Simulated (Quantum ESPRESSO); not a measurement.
# Magnetic state of KMnAs from several starts, part 2 of 2

A self-consistent run ends on one state, which hangs on the start. Several orders of KMnAs are started in Quantum ESPRESSO and their energies compared.

Quantum ESPRESSO 7.5; PBE; plane waves with GBRV 1.5 PBE potentials, no spin-orbit coupling.

So far, absolute magnetization (μB): step 2 (start 1: ferro ++) 8.54; step 3 (run 2, typed as antiferro +−) 8.36.

## (4) Run 3 (antiferro q=(0,1/2,0) +−+−)

The cell is doubled to 12 atoms to hold this order. The wavevector q is in fractions of the reciprocal vectors of the crystal's primitive cell, as the cells of these inputs are built from it; moments change sign between cells as cos(2π q·R).

The input, pw.in:

```
&CONTROL
  calculation = 'scf'
  prefix = 'pwscf'
  outdir = './tmp'
  pseudo_dir = './pseudo'
  disk_io = 'nowf'
/
&SYSTEM
  ibrav = 0
  celldm(1) = 8
  nat = 12
  ntyp = 4
  ecutwfc = 40
  ecutrho = 280
  nbnd = 74
  occupations = 'smearing'
  smearing = 'fd'
  degauss = 0.00367493
  nspin = 2
  starting_magnetization(1) = 0
  starting_magnetization(2) = 0.2333
  starting_magnetization(3) = -0.2333
  starting_magnetization(4) = 0
/
&ELECTRONS
  conv_thr = 2.4d-08
  electron_maxstep = 150
  mixing_beta = 0.3
/
ATOMIC_SPECIES
K      39.0983 k_pbe_v1.4.uspp.F.UPF
Mn1    54.9380 mn_pbe_v1.5.uspp.F.UPF
Mn2    54.9380 mn_pbe_v1.5.uspp.F.UPF
As     74.9216 as_pbe_v1.uspp.F.UPF
CELL_PARAMETERS alat
   1.0327039104112    0.0000000000000    0.0000000000000
   0.0000000000000    2.0654078208223    0.0000000000000
   0.0000000000000    0.0000000000000    1.8837335668688
ATOMIC_POSITIONS crystal
K       0.5000000000    0.0000000000    0.6528580000
K       0.5000000000    0.5000000000    0.6528580000
K       0.0000000000    0.2500000000    0.3471420000
K       0.0000000000    0.7500000000    0.3471420000
Mn1     0.5000000000    0.2500000000    0.0000000000
Mn2     0.5000000000    0.7500000000    0.0000000000
Mn1     0.0000000000    0.0000000000    0.0000000000
Mn2     0.0000000000    0.5000000000    0.0000000000
As      0.5000000000    0.0000000000    0.1707350000
As      0.5000000000    0.5000000000    0.1707350000
As      0.0000000000    0.2500000000    0.8292650000
As      0.0000000000    0.7500000000    0.8292650000
K_POINTS automatic
8 4 4 0 0 0
```

Launch:

```sh
> OMP_NUM_THREADS=1 mpirun -n 4 pw.x -nk 4 -in pw.in > pw.out
```

The program printed:

```text
     [... lines left out ...]
Program PWSCF v.7.5 starts
     [... lines left out ...]
     number of atoms/cell      =           12
     [... lines left out ...]
     number of electrons       =       116.00
     number of Kohn-Sham states=           74
     kinetic-energy cutoff     =      40.0000  Ry
     charge density cutoff     =     280.0000  Ry
     scf convergence threshold =      2.4E-08
     [... lines left out ...]
      4 Sym. Ops., with inversion, found ( 2 have fractional translation)
     [... lines left out ...]
     number of k points=    50  Fermi-Dirac smearing, width (Ry)=  0.0037
     [... lines left out ...]
     iteration # 18     ecut=    40.00 Ry     beta= 0.30
     [... lines left out ...]
     Magnetic moment per site  (integrated on atomic sphere of radius R)
     atom   1 (R=0.331)  charge=  8.0643  magn= -0.0003
     atom   2 (R=0.331)  charge=  8.0643  magn=  0.0003
     atom   3 (R=0.331)  charge=  8.0643  magn= -0.0003
     atom   4 (R=0.331)  charge=  8.0643  magn=  0.0003
     atom   5 (R=0.251)  charge= 13.2656  magn=  3.7661
     atom   6 (R=0.251)  charge= 13.2656  magn= -3.7660
     atom   7 (R=0.251)  charge= 13.2656  magn=  3.7661
     atom   8 (R=0.251)  charge= 13.2656  magn= -3.7660
     atom   9 (R=0.251)  charge=  3.0261  magn=  0.0035
     atom  10 (R=0.251)  charge=  3.0261  magn= -0.0035
     atom  11 (R=0.251)  charge=  3.0261  magn=  0.0035
     atom  12 (R=0.251)  charge=  3.0261  magn= -0.0035
     [... lines left out ...]
     the Fermi energy is     7.3990 ev
!    total energy              =   -1234.16671590 Ry
     estimated scf accuracy    <          7.7E-09 Ry
     smearing contrib. (-TS)   =      -0.00162733 Ry
     [... lines left out ...]
     total magnetization       =     0.00 Bohr mag/cell
     absolute magnetization    =    17.14 Bohr mag/cell
     convergence has been achieved in  18 iterations
```

Elapsed: 14 min, on 4 MPI ranks of Arm Neoverse V1, shared host; peak memory 2.2 GiB.

Spin moment in the atom's sphere by atom:

```csv
atom,spin moment in the atom's sphere (μB)
K1,0.00
K2,0.00
K3,0.00
K4,0.00
Mn5,3.77
Mn6,-3.77
Mn7,3.77
Mn8,-3.77
As9,0.00
As10,0.00
As11,0.00
As12,0.00
```

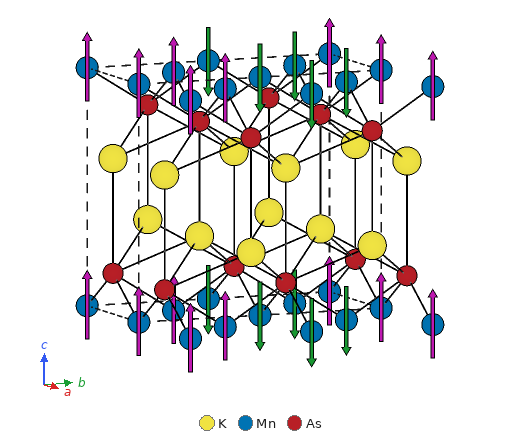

Spin moment in the atom's sphere as arrows, the longest 3.77 μB. Up and down stand for the sign. Arrows give size and sign along the axis of quantisation, drawn up and down the page. The two directions have two colours. 2×1×1 cells are drawn. Some periodic images of atoms are drawn too.

This step gave:

```yaml
smearing_term_ts: 0.02214 eV
magnetization: 0 μB
absolute_magnetization: 17.14 μB
final_state: antiferromagnetic
```

## (5) Run 4, typed as antiferro q=(1/2,1/2,0) +−+−

The cell is doubled to 12 atoms to hold this order.

The input, pw.in:

```
&CONTROL
  calculation = 'scf'
  prefix = 'pwscf'
  outdir = './tmp'
  pseudo_dir = './pseudo'
  disk_io = 'nowf'
/
&SYSTEM
  ibrav = 0
  celldm(1) = 8
  nat = 12
  ntyp = 4
  ecutwfc = 40
  ecutrho = 280
  nbnd = 74
  occupations = 'smearing'
  smearing = 'fd'
  degauss = 0.00367493
  nspin = 2
  starting_magnetization(1) = 0
  starting_magnetization(2) = 0.2333
  starting_magnetization(3) = -0.2333
  starting_magnetization(4) = 0
/
&ELECTRONS
  conv_thr = 2.4d-08
  electron_maxstep = 150
  mixing_beta = 0.3
/
ATOMIC_SPECIES
K      39.0983 k_pbe_v1.4.uspp.F.UPF
Mn1    54.9380 mn_pbe_v1.5.uspp.F.UPF
Mn2    54.9380 mn_pbe_v1.5.uspp.F.UPF
As     74.9216 as_pbe_v1.uspp.F.UPF
CELL_PARAMETERS alat
   2.0654078208223    0.0000000000000    0.0000000000000
   1.0327039104112    1.0327039104112    0.0000000000000
   0.0000000000000    0.0000000000000    1.8837335668688
ATOMIC_POSITIONS crystal
K       0.2500000000    0.0000000000    0.6528580000
K       0.7500000000    0.0000000000    0.6528580000
K       0.7500000000    0.5000000000    0.3471420000
K       0.2500000000    0.5000000000    0.3471420000
Mn1     0.0000000000    0.5000000000    0.0000000000
Mn2     0.5000000000    0.5000000000    0.0000000000
Mn1     0.0000000000    0.0000000000    0.0000000000
Mn2     0.5000000000    0.0000000000    0.0000000000
As      0.2500000000    0.0000000000    0.1707350000
As      0.7500000000    0.0000000000    0.1707350000
As      0.7500000000    0.5000000000    0.8292650000
As      0.2500000000    0.5000000000    0.8292650000
K_POINTS automatic
4 8 4 0 0 0
```

The program printed:

```text
     [... lines left out ...]
Program PWSCF v.7.5 starts
     [... lines left out ...]
     number of atoms/cell      =           12
     [... lines left out ...]
     number of electrons       =       116.00
     number of Kohn-Sham states=           74
     kinetic-energy cutoff     =      40.0000  Ry
     charge density cutoff     =     280.0000  Ry
     scf convergence threshold =      2.4E-08
     [... lines left out ...]
      8 Sym. Ops., with inversion, found ( 4 have fractional translation)
     [... lines left out ...]
     number of k points=    39  Fermi-Dirac smearing, width (Ry)=  0.0037
     [... lines left out ...]
     iteration # 16     ecut=    40.00 Ry     beta= 0.30
     [... lines left out ...]
     Magnetic moment per site  (integrated on atomic sphere of radius R)
     atom   1 (R=0.331)  charge=  8.0633  magn= -0.0000
     atom   2 (R=0.331)  charge=  8.0633  magn= -0.0000
     atom   3 (R=0.331)  charge=  8.0633  magn= -0.0000
     atom   4 (R=0.331)  charge=  8.0633  magn= -0.0000
     atom   5 (R=0.251)  charge= 13.2708  magn=  3.7265
     atom   6 (R=0.251)  charge= 13.2708  magn= -3.7265
     atom   7 (R=0.251)  charge= 13.2708  magn=  3.7265
     atom   8 (R=0.251)  charge= 13.2708  magn= -3.7265
     atom   9 (R=0.251)  charge=  3.0263  magn= -0.0000
     atom  10 (R=0.251)  charge=  3.0263  magn= -0.0000
     atom  11 (R=0.251)  charge=  3.0263  magn= -0.0000
     atom  12 (R=0.251)  charge=  3.0263  magn= -0.0000
     [... lines left out ...]
     the Fermi energy is     7.3347 ev
!    total energy              =   -1234.18669659 Ry
     estimated scf accuracy    <       0.00000002 Ry
     smearing contrib. (-TS)   =      -0.00003314 Ry
     [... lines left out ...]
     total magnetization       =    -0.00 Bohr mag/cell
     absolute magnetization    =    16.66 Bohr mag/cell
     convergence has been achieved in  16 iterations
```

The job ended after 11 min (4 MPI ranks; peak memory 2.1 GiB).

Numbers from this step:

- smearing term TS: 4.51e-4 eV
- magnetization: 0 μB
- absolute magnetization: 16.66 μB
- final state: antiferromagnetic
- largest moment: 3.727 μB

## (6) Run 5 (no spin polarisation)

The input, pw.in:

```
&CONTROL
  calculation = 'scf'
  prefix = 'pwscf'
  outdir = './tmp'
  pseudo_dir = './pseudo'
  disk_io = 'nowf'
/
&SYSTEM
  ibrav = 0
  celldm(1) = 8
  nat = 6
  ntyp = 3
  ecutwfc = 40
  ecutrho = 280
  nbnd = 39
  occupations = 'smearing'
  smearing = 'fd'
  degauss = 0.00367493
/
&ELECTRONS
  conv_thr = 1.2d-08
  electron_maxstep = 150
  mixing_beta = 0.3
/
ATOMIC_SPECIES
K      39.0983 k_pbe_v1.4.uspp.F.UPF
Mn     54.9380 mn_pbe_v1.5.uspp.F.UPF
As     74.9216 as_pbe_v1.uspp.F.UPF
CELL_PARAMETERS alat
   1.0327039104112    0.0000000000000    0.0000000000000
   0.0000000000000    1.0327039104112    0.0000000000000
   0.0000000000000    0.0000000000000    1.8837335668688
ATOMIC_POSITIONS crystal
K       0.5000000000    0.0000000000    0.6528580000
K       0.0000000000    0.5000000000    0.3471420000
Mn      0.5000000000    0.5000000000    0.0000000000
Mn      0.0000000000    0.0000000000    0.0000000000
As      0.5000000000    0.0000000000    0.1707350000
As      0.0000000000    0.5000000000    0.8292650000
K_POINTS automatic
8 8 4 0 0 0
```

The program printed:

```text
     [... lines left out ...]
Program PWSCF v.7.5 starts
     [... lines left out ...]
     number of atoms/cell      =            6
     [... lines left out ...]
     number of electrons       =        58.00
     number of Kohn-Sham states=           39
     kinetic-energy cutoff     =      40.0000  Ry
     charge density cutoff     =     280.0000  Ry
     scf convergence threshold =      1.2E-08
     [... lines left out ...]
     16 Sym. Ops., with inversion, found ( 8 have fractional translation)
     [... lines left out ...]
     number of k points=    45  Fermi-Dirac smearing, width (Ry)=  0.0037
     [... lines left out ...]
     iteration # 18     ecut=    40.00 Ry     beta= 0.30
     [... lines left out ...]
     the Fermi energy is     7.0651 ev
!    total energy              =    -616.91320033 Ry
     estimated scf accuracy    <          6.1E-09 Ry
     smearing contrib. (-TS)   =      -0.00763872 Ry
     [... lines left out ...]
     convergence has been achieved in  18 iterations
```

Run time: 86 s. Hardware: 4 MPI ranks; peak memory 0.69 GiB; 5.8 min of CPU time.

Read from the output:

- smearing term TS: 0.1039 eV
- final state: non-magnetic (no spin polarisation)

## (7) The states side by side

An order is kept where moments of 0.15 μB or more survive with the typed signs; meshes match where a doubled cell samples the same k points as the first cell.

Orders:

```csv
start,final state,typed order kept,energy over the lowest (meV a seeded atom),largest site moment (μB),net moment (μB a cell of the first run),mesh matched,CPU time (s)
ferro ++,ferromagnetic,yes,429.2,3.671,8.206,yes,637
antiferro +-,antiferromagnetic,yes,0,3.71,0,yes,677
"antiferro q=(0,1/2,0) +-+-",antiferromagnetic,yes,199,3.766,0,yes,3471
"antiferro q=(1/2,1/2,0) +-+-",antiferromagnetic,yes,131.1,3.727,0,yes,2685
no spin polarisation,non-magnetic,-,1357,0,0,yes,345.6
```

## (8) Summary of results

| Item | Value |
| --- | --- |
| lowest state found | antiferromagnetic (from antiferro +-) |
| largest site moment | 3.71 μB |
| next state with moments | antiferromagnetic, 131 meV a seeded atom higher |
| state without moments | 1357 meV a seeded atom higher |

This is the lowest of 5 collinear or spinless starts, no proof of the ground state.

[Logs and program files are shortened in this print: banners, set-up blocks, solver, clock and traceback lines can be left out without a mark of their own.]

[Logs are printed without paths, hosts, clocks, repeated set-up lines and the standing remarks that a program may print on its own settings, such as how far it seeks lower states.]

[Hosts, paths, dates, database ids (printed as entryN), source tags and the programs' standing remarks are cut or masked in the printed files.]

[Where a cell is said to come from a database of computed structures, the database is the Materials Project.]
